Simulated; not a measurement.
# SiO₂: single-point calculation

The run: single-point calculation of SiO₂ (15 atoms in the cell). Method and program: DFT LDA, scalar-relativistic, plane waves, PAW, no spin polarisation.

The structure derives from a Materials Project entry. It belongs to a series of runs on one base structure; here: the database's cell and atoms. Figures and captions count atoms from 1; the log counts them from 0 in places.

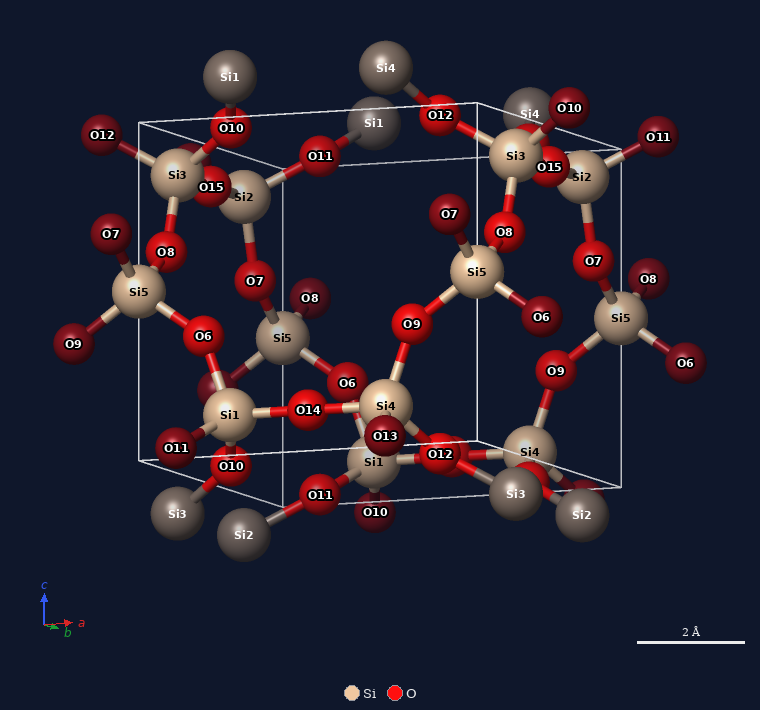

Fig. 1: The input geometry (ball-and-stick view of the cell of the calculation, seen at an oblique angle; neighbours outside the cell are drawn fainter; atoms are numbered from 1 in the order of the input). An atom can appear more than once, as a periodic image.

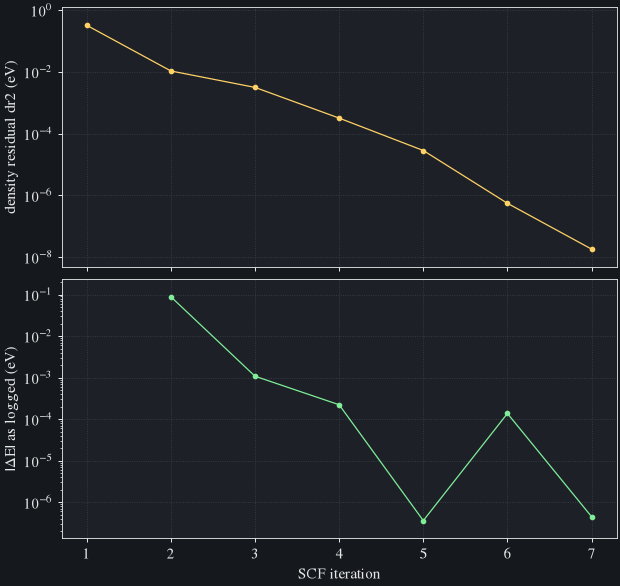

Fig. 2: Convergence of the self-consistent field: density residual dr2 and size of the energy change against the SCF iteration. The residual falls at every step.

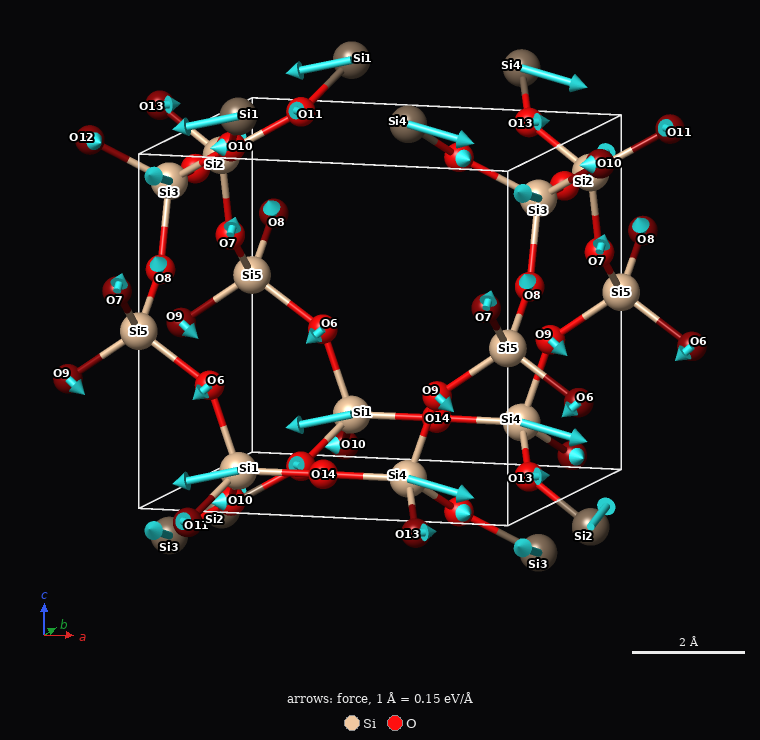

Fig. 3: Forces on the atoms as teal arrows (ball-and-stick view of the cell of the calculation, seen slightly off an axis; neighbours outside the cell are drawn fainter; atoms are numbered from 1 in the order of the input); the smallest are left out. The largest act on Si1, Si2, Si3, Si4 (0.19 eV/Å); O6, O7, O8, O9, O10, O11 and 2 more (0.06 eV/Å). The geometry is not a stationary point of this energy.

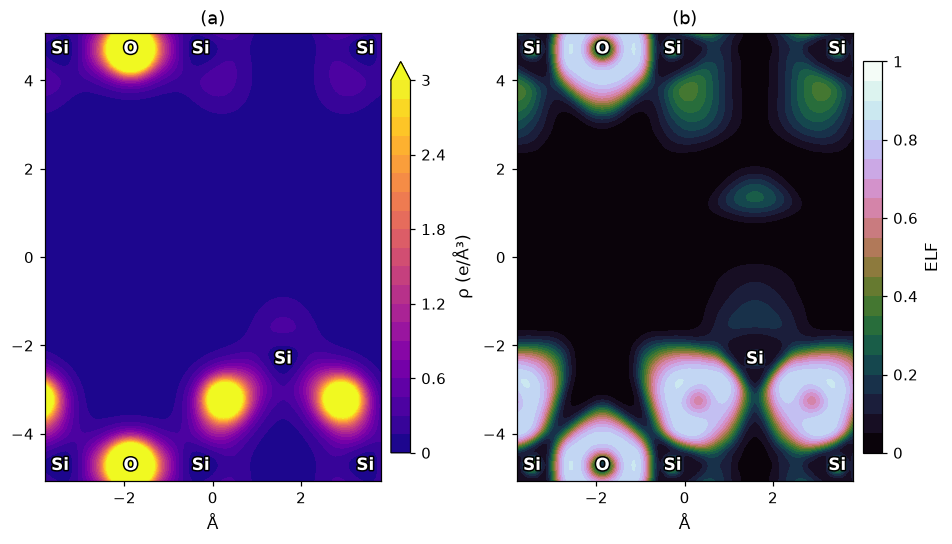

Fig. 4: (a) valence electron density; (b) ELF on the (011) plane of the conventional cell. Si–O (1.59 Å): ρ at the midpoint is about 1.3 e/Å³; the ELF peaks at about 0.85 between the atoms, which marks a shared but strongly polarised pair. The density dies away to nearly zero in the voids. Core electrons are frozen (PAW), so the fields are smoothed inside the atomic spheres.

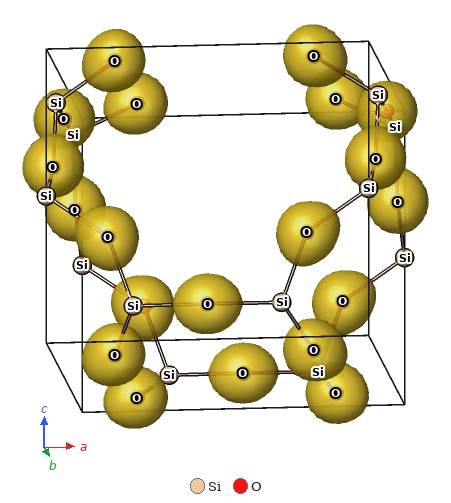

Fig. 5: Isosurface of the valence pseudo-density at 1.5 e/Å³ (yellow), seen at an oblique angle. Sticks mark near contacts. The outline is the cell set on symmetry axes. At this value the density breaks into separate islands; it holds about 50 % of the electrons treated as valence. It is pinched off along the Si–O (1.59 Å) contacts. On the grid the lowest density along these lines, outside the cores, is 1.1 e/Å³ (Si–O, 1.59 Å).

These pictures come from the run below.

### Input file
```yaml
crystal:
  lattice:
    - [6.91141994, 0.0, 0.0]
    - [0.0, 6.91141994, 0.0]
    - [0.0, 0.0, 6.41851438]
  atoms:
    - { symbol: Si, position: [0.26963233, 0.0, 0.11936938] }
    - { symbol: Si, position: [0.0, 0.73036767, 0.88063062] }
    - { symbol: Si, position: [0.0, 0.26963233, 0.88063062] }
    - { symbol: Si, position: [0.73036767, 0.0, 0.11936938] }
    - { symbol: Si, position: [0.0, 0.0, 0.5] }
    - { symbol: O, position: [0.19170935, 0.0, 0.35642564] }
    - { symbol: O, position: [0.0, 0.80829065, 0.64357436] }
    - { symbol: O, position: [0.0, 0.19170935, 0.64357436] }
    - { symbol: O, position: [0.80829065, 0.0, 0.35642564] }
    - { symbol: O, position: [0.19112067, 0.19112067, 0.0] }
    - { symbol: O, position: [0.19112067, 0.80887933, 0.0] }
    - { symbol: O, position: [0.80887933, 0.19112067, 0.0] }
    - { symbol: O, position: [0.80887933, 0.80887933, 0.0] }
    - { symbol: O, position: [0.5, 0.0, 0.12049956] }
    - { symbol: O, position: [0.0, 0.5, 0.87950044] }
basis:
  ecutwfc: 420
kpoints:
  mp_grid: { grid: [4, 4, 4] }
hamiltonian:
  xc: lda
scf:
  occupations: { method: gaussian, width: 0.02 }
output:
  forces: true
  stress: true
  eigenvalues: true
  populations: true
  write_density: true
  write_potential: true
  elf: true
  volumetric_format: npy
```

Launch command:
```bash
dft run input.yaml --threads 4 --pin off --max-ram 10240MiB --backend cpu --events-out ev --progress --plain --runs-dir out
```

### Output
```
Engine: dft, aarch64-unknown-linux-gnu
Pseudopotentials: kind: paw
Pseudopotential: Si, paw, valence charge 4, recommended cutoff 420 eV (normal), Si.paw
Pseudopotential: O, paw, valence charge 6, recommended cutoff 420 eV (normal), O.paw
Functional definition: SPW92
  exchange = slater_x
  correlation = pw_c
Crystal: 15 atoms, lattice volume = 306.598 Å³
Basis set: ecut = 420 eV, 6017 PW (Γ)
Bands: 55, of which v1, the nominal top of the filled ones, is band 40 counted from 1 (39 counted from 0)
Symmetry: 8 space group operations
Space group: P-4m2 (ITA 115), of the structure as read, at distance tolerance 6.7e-5 Å
k-points: 18 of 64 (time reversal used)
Non-local potential: Si, projectors of the file, l = 0: 2, l = 1: 2, l = 2: 2
Non-local potential: O, projectors of the file, l = 0: 2, l = 1: 2, l = 2: 1
PAW form: soft (Blöchl's): semilocal exchange-correlation on the pseudo side does not see the compensation charge
PAW frozen core: Si, regenerated for the run's functional, and the local potential with it (the file was generated under x = pbe(κ = 0.804, μ = 0.2195149727645171), c = pbe(β = 0.06672455060314922))
PAW frozen core: O, regenerated for the run's functional, and the local potential with it (the file was generated under x = pbe(κ = 0.804, μ = 0.2195149727645171), c = pbe(β = 0.06672455060314922))
PAW one-centre angular grid: Si, 110 points (default); XC on 64 Gauss nodes
PAW one-centre angular grid: O, 110 points (default); XC on 64 Gauss nodes
Initial density: superposition of atomic densities (neutral atoms: chi_scale 0, normalization atom), corrected by the library's trained network
Initial wavefunctions: pseudopotential atomic-orbital guess
Functional: x = slater, c = lda
SCF iter   1: F=—  HF=-8613.054667 eV  |F-HF|=—  |Δ(HF+E_count)|=         —  Δρ=1.07e-2  dr2=3.22e-1  ethr=1.77e-3  ⟨swp⟩=7.8  Hψ=5451  notcnv=0  defer=20
preconditioner: auto → Resta (q_TF=auto, 2.181 Å⁻¹)  ε∞=2.4  [insulator: Δε(μ)=5.485 eV  Ē_g=16.045 eV  σ=0.020 eV  W_gap=1.00  n_scr=56 (ndim 8)  ℏωp=19.0 eV  f_vac=0.429  D(μ)=0.00/eV (n_scr^D=0)  ε∞_Penn≈2.4  vacuum switching on, ρ_ref=1.9e-2 e/Å³]
SCF iter   2: F=—  HF=-8612.966431 eV  |F-HF|=—  |Δ(HF+E_count)|=   8.82e-2  Δρ=3.17e-3  dr2=1.07e-2  ethr=4.03e-4  ⟨swp⟩=2.3  Hψ=1824  notcnv=0  defer=145
SCF iter   3: F=—  HF=-8612.965352 eV  |F-HF|=—  |Δ(HF+E_count)|=   1.08e-3  Δρ=1.27e-3  dr2=3.14e-3  ethr=1.34e-5  ⟨swp⟩=3.1  Hψ=1594  notcnv=0  defer=145
SCF iter   4: F=—  HF=-8612.965574 eV  |F-HF|=—  |Δ(HF+E_count)|=   2.22e-4  Δρ=3.84e-4  dr2=3.18e-4  ethr=3.92e-6  ⟨swp⟩=3.9  Hψ=1427  notcnv=0  defer=145
SCF iter   5: F=—  HF=-8612.965575 eV  |F-HF|=—  |Δ(HF+E_count)|=   3.61e-7  Δρ=1.07e-4  dr2=2.84e-5  ethr=3.97e-7  ⟨swp⟩=3.0  Hψ=1539  notcnv=0  defer=145
SCF iter   6: F=—  HF=-8612.965711 eV  |F-HF|=—  |Δ(HF+E_count)|=   1.37e-4  Δρ=1.61e-5  dr2=5.54e-7  ethr=3.55e-8  ⟨swp⟩=2.0  Hψ=1503  notcnv=0  defer=145
SCF iter   7: F=-8612.965712 eV  HF=-8612.965712 eV  |F-HF|=4.14e-9  |Δ(HF+E_count)|=   4.49e-7  Δρ=2.69e-6  dr2=1.82e-8  ethr=1.25e-10  ⟨swp⟩=19.9  Hψ=8943  notcnv=0
SCF 1 converged in 7 iterations: F = -8612.965712 eV  dr2 = 1.82e-8
  greatest PAW one-centre occupation: 0.857 electrons in one spin orbital (limit 2), on the O atom at site 12 (counted from 0), in its partial waves of l = 0
SCF converged after 7 iterations
Free energy (F): -8612.965712 eV
Harris-Foulkes:  -8612.965712 eV  (|F-HF|=4.14e-9)
Internal energy: -8612.965712 eV  (E = F + TS)
E sigma→0 (E₀):  -8612.965712 eV
Fermi energy:    1.222675 eV
--- Per-component energies (eV) ---
  E_band       = -685.376365
  E_kinetic    = 2001.531546
  E_local      = -8809.883756  (includes V_loc(G=0)·N_el)
  E_nonlocal   = 627.046037
  E_hartree    = 3533.419336
  E_xc         = -1002.772174
  E_vxc        = -1173.395707  (∫ρ·V_xc dr)
  E_paw        = -3915.235574  (= ΣΔE_a)
  E_vpaw       = -397.543884  (= ΣTr[D̂ρ^β])
  E_aug_tail   = 0.026610  (compensation charges beyond the density's cutoff)
  E_ewald      = -1048.488605
  E_core_change = 1.390868  (= ΣΔE_core)
  E_smearing   = -0.000000  (= −TS)
  E_closure    = 0.000000  (closes the sum)
  Σ components = -8612.965712   (vs F -8612.965712, Δ=0.00e0)
--- Forces (eV/Å), atoms counted from 1 ---
  atom   1  Si    -0.18586587     0.00000000    -0.04475834
  atom   2  Si    -0.00000000     0.18586587     0.04475834
  atom   3  Si    -0.00000000    -0.18586587     0.04475834
  atom   4  Si     0.18586587     0.00000000    -0.04475834
  atom   5  Si     0.00000000     0.00000000     0.00000000
  atom   6  O     -0.04803825     0.00000000    -0.04225077
  atom   7  O     -0.00000000     0.04803825     0.04225077
  atom   8  O     -0.00000000    -0.04803825     0.04225077
  atom   9  O      0.04803825     0.00000000    -0.04225077
  atom  10  O     -0.04540662    -0.04540662     0.00000000
  atom  11  O     -0.04540662     0.04540662     0.00000000
  atom  12  O      0.04540662    -0.04540662    -0.00000000
  atom  13  O      0.04540662     0.04540662     0.00000000
  atom  14  O     -0.00000000     0.00000000     0.00910163
  atom  15  O      0.00000000     0.00000000    -0.00910163
  max |Σ_I F_I| component: 2.79e-17 eV/Å
--- Stress (GPa, compression-positive) ---
       -1.090873       0.000000       0.000000
        0.000000      -1.090873       0.000000
        0.000000       0.000000      -1.135562
  P = ⅓ Tr σ = -1.1058 GPa (-11.058 kbar)
--- Band table (eV; the first three rows and the last of 18) ---
  k-point 0: bands = ["-20.9143", "-19.8136", "-19.6689", "-19.6273", "-19.6273", "-18.9194", "-18.8357", "-18.6811", "-18.6811", "-18.6369", "-10.0069", "-10.0069", "-9.5868", "-9.0914", "-7.1287", "-7.1287", "-6.9459", "-6.9417", "-6.9314", "-6.9314", "-5.6816", "-5.2644", "-4.2529", "-4.2529", "-4.1324", "-3.8208", "-3.7332", "-3.7332", "-3.6312", "-3.2666", "-3.2420", "-3.2090", "-3.2090", "-2.8168", "-2.8168", "-2.6783", "-2.5105", "-2.3334", "-2.3334", "-1.6247", "4.0221", "6.7892", "6.9189", "7.2967", "7.3750", "7.6040", "7.6040", "7.7282", "7.8793", "7.9515", "8.1893", "8.2438", "8.2438", "8.7249", "8.7249"]
  k-point 1: bands = ["-20.8406", "-20.1098", "-19.6233", "-19.6233", "-19.4736", "-18.9342", "-18.7803", "-18.6872", "-18.6872", "-18.6368", "-9.9859", "-9.9859", "-9.9763", "-8.5934", "-7.1169", "-7.1169", "-7.0076", "-6.9623", "-6.9561", "-6.9561", "-5.7310", "-5.1326", "-4.3508", "-4.3508", "-4.1409", "-3.8828", "-3.8035", "-3.7372", "-3.7372", "-3.2991", "-3.1907", "-3.1907", "-3.0099", "-2.8611", "-2.8611", "-2.6461", "-2.5097", "-2.1748", "-2.1748", "-1.8366", "4.3687", "6.4086", "6.8605", "7.2244", "7.3734", "7.5337", "7.5337", "7.6433", "7.8951", "8.0650", "8.0650", "8.1710", "8.5930", "8.6960", "8.6960"]
  k-point 2: bands = ["-20.7233", "-20.3361", "-19.6191", "-19.6191", "-19.3938", "-18.9422", "-18.7296", "-18.6933", "-18.6933", "-18.6368", "-10.1913", "-9.9646", "-9.9646", "-8.2403", "-7.1009", "-7.1007", "-7.1007", "-6.9862", "-6.9862", "-6.9784", "-5.7652", "-4.9914", "-4.4401", "-4.4401", "-4.1629", "-3.9853", "-3.9229", "-3.7398", "-3.7398", "-3.3532", "-3.1729", "-3.1729", "-2.8931", "-2.8931", "-2.6349", "-2.6203", "-2.5023", "-2.1955", "-2.0382", "-2.0382", "5.0623", "5.5375", "6.8077", "7.1824", "7.3597", "7.3597", "7.5696", "7.8613", "8.0966", "8.1798", "8.2715", "8.2715", "8.4008", "8.4008", "8.6704"]
  k-point 17: bands = ["-20.3031", "-20.2054", "-20.2054", "-20.1870", "-18.8276", "-18.8276", "-18.7210", "-18.6982", "-18.6982", "-18.6517", "-11.3855", "-8.9778", "-8.6080", "-8.4082", "-8.4082", "-7.3323", "-7.1701", "-7.1701", "-6.6579", "-6.4812", "-5.5522", "-4.7800", "-4.6277", "-4.6277", "-4.2690", "-3.9956", "-3.9297", "-3.7493", "-3.7493", "-3.4738", "-3.4738", "-3.2567", "-3.1866", "-2.9125", "-2.9125", "-2.6589", "-2.1289", "-1.8916", "-1.7890", "-1.7890", "6.3692", "6.3692", "6.5265", "6.7290", "6.8724", "6.8724", "6.8892", "7.2559", "7.3106", "7.8370", "7.8370", "8.0740", "8.1358", "9.4313", "9.8250"]
--- Löwdin populations: 15 sites ---
  site symbol       q [e]
     0     Si      2.2302
     1     Si      2.2302
     2     Si      2.2302
     3     Si      2.2302
     4     Si      2.2310
     5      O      6.7719
     6      O      6.7719
     7      O      6.7719
     8      O      6.7719
     9      O      6.7753
    10      O      6.7753
    11      O      6.7753
    12      O      6.7753
    13      O      6.7629
    14      O      6.7629
  spilling = 0.014172 (of n_electrons = 80.000000)
```

### File populations.tsv
```
# site	symbol	l	j	q
# orbitals = lowdin
# n_electrons = 80.000000
# spilling = 0.014172
0	Si	0_3S	-	0.694266
0	Si	1_3P	-	1.535886
1	Si	0_3S	-	0.694266
1	Si	1_3P	-	1.535886
2	Si	0_3S	-	0.694266
2	Si	1_3P	-	1.535886
3	Si	0_3S	-	0.694266
3	Si	1_3P	-	1.535886
4	Si	0_3S	-	0.695567
4	Si	1_3P	-	1.535477
5	O	0_2S	-	1.592169
5	O	1_2P	-	5.179702
6	O	0_2S	-	1.592169
6	O	1_2P	-	5.179702
7	O	0_2S	-	1.592169
7	O	1_2P	-	5.179702
8	O	0_2S	-	1.592169
8	O	1_2P	-	5.179702
9	O	0_2S	-	1.600859
9	O	1_2P	-	5.174449
10	O	0_2S	-	1.600859
10	O	1_2P	-	5.174449
11	O	0_2S	-	1.600859
11	O	1_2P	-	5.174449
12	O	0_2S	-	1.600859
12	O	1_2P	-	5.174449
13	O	0_2S	-	1.555303
13	O	1_2P	-	5.207618
14	O	0_2S	-	1.555303
14	O	1_2P	-	5.207618
```

### Summary

- outcome: converged
- space group (tolerance 0.01 Å): P-4m2 (115)
- electrons treated: 80
- free energy: −8612.9657 eV
- Fermi energy: 1.223 eV
- gap on the k-point mesh: 5.60 eV
- pressure: −1.11 GPa
- largest force (length of the vector): 0.191 eV/Å
- hardware: 4 threads of Arm Neoverse V2, 24 GiB of memory available, shared host
- wall time: 8.5 s (CPU time 32 s)
- peak memory: 0.72 GiB
